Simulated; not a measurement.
# LiB2C2: a listed cell, distorted in several ways, part 2 of 2

How do energy, forces, pressure and gap of LiB2C2 change under moves of single atoms, further strains and shifts, distortions that keep the symmetry, other functionals? Each case is one self-consistent run.

DFT PBE, scalar-relativistic, plane waves, PAW. The steps go on from the part before.

### Step 6. A change within the space group

Against the listed cell: strain xx, yy, zz, yz, xz, xy = +1.0, +1.0, +4.0, +0.0, +0.0, +0.0 %; atoms moved by 0.15 Å root mean square, at most 0.19 Å.

Contents of input.yaml:

```yaml
crystal:
  lattice:
    - [2.7412478031, 0.0, 0.0]
    - [-1.3706239015, 2.3739902356, 0.0]
    - [0.0, 0.0, 7.4013515094]
  atoms:
    - { symbol: Li, position: [0.0, 0.0, 0.5] }
    - { symbol: B, position: [0.33333333, 0.66666667, 0.7226026781] }
    - { symbol: B, position: [0.66666667, 0.33333333, 0.2773973219] }
    - { symbol: C, position: [0.33333333, 0.66666667, 0.2389889326] }
    - { symbol: C, position: [0.66666667, 0.33333333, 0.7610110674] }
basis:
  ecutwfc: 420
kpoints:
  mp_grid: { grid: [15, 15, 6] }
hamiltonian:
  xc: pbe
scf:
  occupations: { method: gaussian, width: 0.1 }
output:
  forces: true
  stress: true
  eigenvalues: true
  populations: true
```

Run with:

```bash
$ dft run input.yaml --threads 1 --pin off --max-ram 1331MiB --backend cpu --events-out ev --progress --plain --runs-dir out
```

Log (excerpt; [...] marks lines left out):

```text
Warning: RAYON_NUM_THREADS=1 ignored (pool sized by the plan → 1); use --threads N
[...]
Pseudopotentials: kind: paw
Pseudopotential: Li, paw, valence charge 3, recommended cutoff 420 eV (normal), Li.paw
Pseudopotential: B, paw, valence charge 3, recommended cutoff 420 eV (normal), B.paw
Pseudopotential: C, paw, valence charge 4, recommended cutoff 420 eV (normal), C.paw
Functional definition: PBE
[...]
Crystal: 5 atoms, lattice volume = 48.166 Å³
Basis set: ecut = 420 eV, 967 PW (Γ), exchange–correlation on 40×40×100 points (8 copies of the dense FFT grid, shifted against one another)
Bands: 14, of which v1, the nominal top of the filled ones, is band 9 counted from 1 (8 counted from 0)
Symmetry: 12 space group operations
Space group: P-3m1 (ITA 164), of the structure as read, at distance tolerance 3.6e-5 Å
k-points: 146 of 1350
[...]
Entropy (-TS):   -0.006232 eV (-1.246 meV/atom)
Fermi energy:    4.360797 eV
[...]
--- Forces (eV/Å), atoms counted from 1 ---
  atom   1  Li     0.00000000     0.00000000     0.00000000
  atom   2  B      0.00000000    -0.00000000     4.01067038
  atom   3  B      0.00000000     0.00000000    -4.01067038
  atom   4  C      0.00000000    -0.00000000     3.87854946
  atom   5  C     -0.00000000     0.00000000    -3.87854946
[...]
--- Stress (GPa, compression-positive) ---
       -6.941325      -0.000000      -0.000000
       -0.000000      -6.941325       0.000000
       -0.000000       0.000000      -5.343908
  P = ⅓ Tr σ = -6.4089 GPa (-64.089 kbar)
--- Band table (eV; the first three rows and the last of 146) ---
  k-point 0: bands = ["-40.7988", "-9.4027", "-9.1815", "-0.8900", "0.8991", "4.9780", "4.9780", "5.0375", "5.0375", "8.0097", "12.8046", "13.6974", "13.6974", "14.0567"]
[...]
--- Löwdin populations: 5 sites ---
  site symbol       q [e]
     0     Li      2.2006
     1      B      3.1557
     2      B      3.1557
     3      C      4.1781
     4      C      4.1781
  spilling = 0.007755 (of n_electrons = 17.000000)
```

Run time: 13 s. Hardware: 1 thread of an x86-64 CPU, shared host; peak memory 0.38 GiB.

By site:

```tsv
atom	Löwdin electrons
Li1	2.20
B2	3.16
B3	3.16
C4	4.18
C5	4.18
```

### Step 7. A single atom displaced

Against the listed cell: atom 2 (B) moved by 0.04 Å.

Contents of input.yaml:

```yaml
crystal:
  lattice:
    - [2.7146442891, 0.0, 0.0]
    - [-1.3573221445, 2.3509509166, 0.0]
    - [0.0, 0.0, 7.118053]
  atoms:
    - { symbol: Li, position: [0.0, 0.0, 0.5] }
    - { symbol: B, position: [0.33333333, 0.66666667, 0.7561349535] }
    - { symbol: B, position: [0.66666667, 0.33333333, 0.250187] }
    - { symbol: C, position: [0.33333333, 0.66666667, 0.258219] }
    - { symbol: C, position: [0.66666667, 0.33333333, 0.741781] }
basis:
  ecutwfc: 420
kpoints:
  mp_grid: { grid: [15, 15, 6] }
hamiltonian:
  xc: pbe
scf:
  occupations: { method: gaussian, width: 0.1 }
output:
  forces: true
  stress: true
  eigenvalues: true
```

Run with:

```bash
$ dft run input.yaml --threads 1 --pin off --max-ram 1331MiB --backend cpu --events-out ev --progress --plain --runs-dir out
```

Log (excerpt; [...] marks lines left out):

```text
Warning: RAYON_NUM_THREADS=1 ignored (pool sized by the plan → 1); use --threads N
[...]
[... 5 set-up lines as earlier in the session ...]
[...]
Crystal: 5 atoms, lattice volume = 45.427 Å³
Basis set: ecut = 420 eV, 881 PW (Γ), exchange–correlation on 40×40×96 points (8 copies of the dense FFT grid, shifted against one another)
Bands: 14, of which v1, the nominal top of the filled ones, is band 9 counted from 1 (8 counted from 0)
Symmetry: 6 space group operations
Space group: P3m1 (ITA 156), of the structure as read, at distance tolerance 3.6e-5 Å
k-points: 146 of 1350 (time reversal used)
[...]
SCF converged after 6 iterations
Free energy (F): -1018.413066 eV
[...]
E sigma→0 (E₀):  -1018.409341 eV
Entropy (-TS):   -0.007449 eV (-1.490 meV/atom)
Fermi energy:    4.812969 eV
[...]
--- Forces (eV/Å), atoms counted from 1 ---
  atom   1  Li    -0.00000000     0.00000000     0.07593547
  atom   2  B     -0.00000000     0.00000000    -0.57578926
  atom   3  B      0.00000000    -0.00000000     0.02897184
  atom   4  C     -0.00000000     0.00000000    -0.00653499
  atom   5  C      0.00000000    -0.00000000     0.47741079
[...]
--- Stress (GPa, compression-positive) ---
       -1.052176       0.000000       0.000000
        0.000000      -1.052176       0.000000
        0.000000      -0.000000      -0.553912
  P = ⅓ Tr σ = -0.8861 GPa (-8.861 kbar)
--- Band table (eV; the first three rows and the last of 146) ---
  k-point 0: bands = ["-40.0442", "-9.0653", "-8.7949", "-0.4146", "1.5166", "5.3412", "5.3412", "5.4155", "5.4155", "9.7568", "14.6208", "14.6208", "15.0309", "15.0309"]
[...]
```

Wall time 14 s (1 thread of an x86-64 CPU, shared host); peak memory 0.42 GiB.

### Step 8. Changing settings: xc pbesol, dispersion d3bj, spin_polarized true

Changes to input.yaml since step 7:

```diff
@@ -16,3 +16,4 @@
 hamiltonian:
-  xc: pbe
+  xc: pbesol
+  dispersion: d3bj
 scf:
@@ -21,3 +22,5 @@
   forces: true
+  eigenvalues: true
   stress: true
-  eigenvalues: true
+magnetization:
+  spin_polarized: true
```

Run with:

```bash
$ dft run input.yaml --threads 1 --pin off --max-ram 1331MiB --backend cpu --events-out ev --progress --plain --runs-dir out
```

Log (excerpt; [...] marks lines left out):

```text
Warning: RAYON_NUM_THREADS=1 ignored (pool sized by the plan → 1); use --threads N
[...]
[... 5 set-up lines as earlier in the session ...]
[...]
Crystal: 5 atoms, lattice volume = 45.427 Å³
Basis set: ecut = 420 eV, 881 PW (Γ), exchange–correlation on 40×40×96 points (8 copies of the dense FFT grid, shifted against one another)
Bands: 14, of which v1, the nominal top of the filled ones, is band 9 counted from 1 (8 counted from 0)
[... 2 set-up lines as earlier in the session ...]
k-points: 146 of 1350 (time reversal used)
[...]
Per-site moments (μB) at R_I (Å): [(0.0, 0.960186815460744), (0.0, 0.6478837939162227), (0.0, 0.6469415007095558), (0.0, 0.6469415007095558), (0.0, 0.6478837939162227)]
Free energy (F): -1002.238342 eV
[...]
E sigma→0 (E₀):  -1002.234616 eV
Entropy (-TS):   -0.007452 eV (-1.490 meV/atom)
Fermi energy:    4.746425 eV
[...]
--- Forces (eV/Å), atoms counted from 1 ---
  atom   1  Li    -0.00000000     0.00000000     0.07516253
  atom   2  B     -0.00000000     0.00000000    -0.56441874
  atom   3  B      0.00000000    -0.00000000     0.02430428
  atom   4  C     -0.00000000     0.00000000     0.03106218
  atom   5  C     -0.00000000    -0.00000000     0.43389583
[...]
--- Stress (GPa, compression-positive) ---
       -5.774190       0.000000       0.000000
       -0.000000      -5.774190       0.000000
        0.000000       0.000000      -4.515938
  P = ⅓ Tr σ = -5.3548 GPa (-53.548 kbar)
--- Band table (eV; the first three rows and the last of 292) ---
  k-point 0 ↑: bands = ["-39.4337", "-9.1120", "-8.8398", "-0.5346", "1.4201", "5.2941", "5.2941", "5.3689", "5.3689", "9.5613", "14.5115", "14.5115", "14.9254", "14.9254"]
[...]
```

Wall time 40 s (1 thread of an x86-64 CPU, shared host); peak memory 0.5 GiB.

```tsv
run	ending	energy change	pressure (GPa)	gap (eV)	force (eV/Å)	cycles	time
step 7	converged	-	-0.9	0.00	0.58	6	14 s
variant	converged	not comparable	-5.4	0.00	0.56	19	40 s
```

Total energies don't compare across a change of functional; the pressure goes from -0.9 to -5.4 GPa. The dispersion term and spin polarisation changed too. Cost: 19 SCF cycles against 6, 40 s against 14 s.

### Step 9. A change within a subgroup

The change: strain xx, yy, zz, yz, xz, xy = +0.5, -3.0, -0.5, +1.9, +0.0, +0.0 %; atoms moved by 0.15 Å root mean square, at most 0.23 Å.

Contents of input.yaml:

```yaml
crystal:
  lattice:
    - [2.727756021, 0.0, 0.0]
    - [-1.3638780105, 2.2802578225, 0.0437511966]
    - [0.0, 0.1324669663, 7.0826762766]
  atoms:
    - { symbol: Li, position: [-0.001687735, -0.0033754699, 0.5035178396] }
    - { symbol: B, position: [0.3232392885, 0.6464785869, 0.7449086785] }
    - { symbol: B, position: [0.6387188495, 0.2774376891, 0.240742747] }
    - { symbol: C, position: [0.3303322998, 0.6606646097, 0.2842372472] }
    - { symbol: C, position: [0.7093972971, 0.4187945843, 0.7265934877] }
basis:
  ecutwfc: 420
kpoints:
  mp_grid: { grid: [14, 14, 6] }
hamiltonian:
  xc: pbe
scf:
  occupations: { method: gaussian, width: 0.1 }
output:
  forces: true
  stress: true
  eigenvalues: true
  populations: true
  write_density: true
  write_potential: true
  elf: true
  volumetric_format: npy
```

Run with:

```bash
$ dft run input.yaml --threads 1 --pin off --max-ram 1331MiB --backend cpu --events-out ev --progress --plain --runs-dir out
```

Log (excerpt; [...] marks lines left out):

```text
Warning: RAYON_NUM_THREADS=1 ignored (pool sized by the plan → 1); use --threads N
[...]
[... 5 set-up lines as earlier in the session ...]
[...]
Crystal: 5 atoms, lattice volume = 44.038 Å³
Basis set: ecut = 420 eV, 869 PW (Γ), exchange–correlation on 40×36×96 points (8 copies of the dense FFT grid, shifted against one another)
Bands: 14, of which v1, the nominal top of the filled ones, is band 9 counted from 1 (8 counted from 0)
[... 1 set-up line as earlier in the session ...]
Space group: Cm (ITA 8), of the structure as read, at distance tolerance 3.5e-5 Å
k-points: 324 of 1176 (time reversal used)
[...]
Entropy (-TS):   -0.007512 eV (-1.502 meV/atom)
Fermi energy:    5.224481 eV
[...]
--- Forces (eV/Å), atoms counted from 1 ---
  atom   1  Li     0.00000000     0.26414583    -0.61674898
  atom   2  B      0.00000000     2.83522600    -0.14198346
  atom   3  B      0.00000000     3.25470742     2.38879601
  atom   4  C      0.00000000    -3.12756527    -2.69905499
  atom   5  C      0.00000000    -3.22647989     1.06862346
[...]
--- Stress (GPa, compression-positive) ---
        2.794953       0.000000       0.000000
        0.000000      21.282061      -4.810718
        0.000000      -4.810711       4.419741
  P = ⅓ Tr σ = 9.4989 GPa (94.989 kbar)
--- Band table (eV; the first three rows and the last of 324) ---
  k-point 0: bands = ["-39.3872", "-9.2598", "-8.6769", "-0.3406", "1.6444", "3.1362", "5.1871", "7.2294", "7.7647", "9.6477", "12.7290", "13.5619", "15.9159", "16.0777"]
[...]
--- Löwdin populations: 5 sites ---
  site symbol       q [e]
     0     Li      2.1753
     1      B      2.9585
     2      B      2.9018
     3      C      4.4515
     4      C      4.3914
  spilling = 0.007143 (of n_electrons = 17.000000)
```

It took 45 s on 1 thread of an x86-64 CPU, shared host; peak memory 0.51 GiB.

Site by site:

```tsv
atom	Löwdin electrons
Li1	2.18
B2	2.96
B3	2.90
C4	4.45
C5	4.39
```

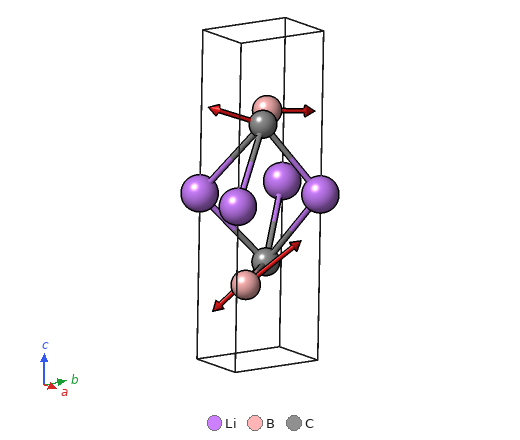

The distorted cell with the forces as red arrows; the longest stands for 4.13 eV/Å.

### Step 10. Summary of results

This closing draws on all 2 parts.

| step | case | energy (meV/atom) | pressure (GPa) | largest force (eV/Å) | gap on the mesh (eV) |
| --- | --- | --- | --- | --- | --- |
| 2 | another functional, on a distorted cell: PBEsol | n/a | -13.3 | 0.19 | 0.00 |
| 3 | a change within the space group | +0.0 | 27.2 | 0.62 | 0.00 |
| 6 | a change within the space group | +162.3 | -6.4 | 4.01 | 0.00 |
| 7 | a single atom displaced | -112.0 | -0.9 | 0.58 | 0.00 |
| 9 | a change within a subgroup | +94.4* | 9.5 | 4.13 | 0.00 |

Energies are counted from step 3, with the smearing taken to zero; a star marks another k mesh, which can shift energies by itself, so starred rows don't rank against the others. Other atoms or functionals have another zero of energy (n/a). A gap of 0.00 means none on the mesh at this level.

In words: Among the distorted cells of the listed formula and level the largest force, 4.13 eV/Å, acts on C4 in step 9. The distorted cells of the listed formula and level show no gap on the mesh.
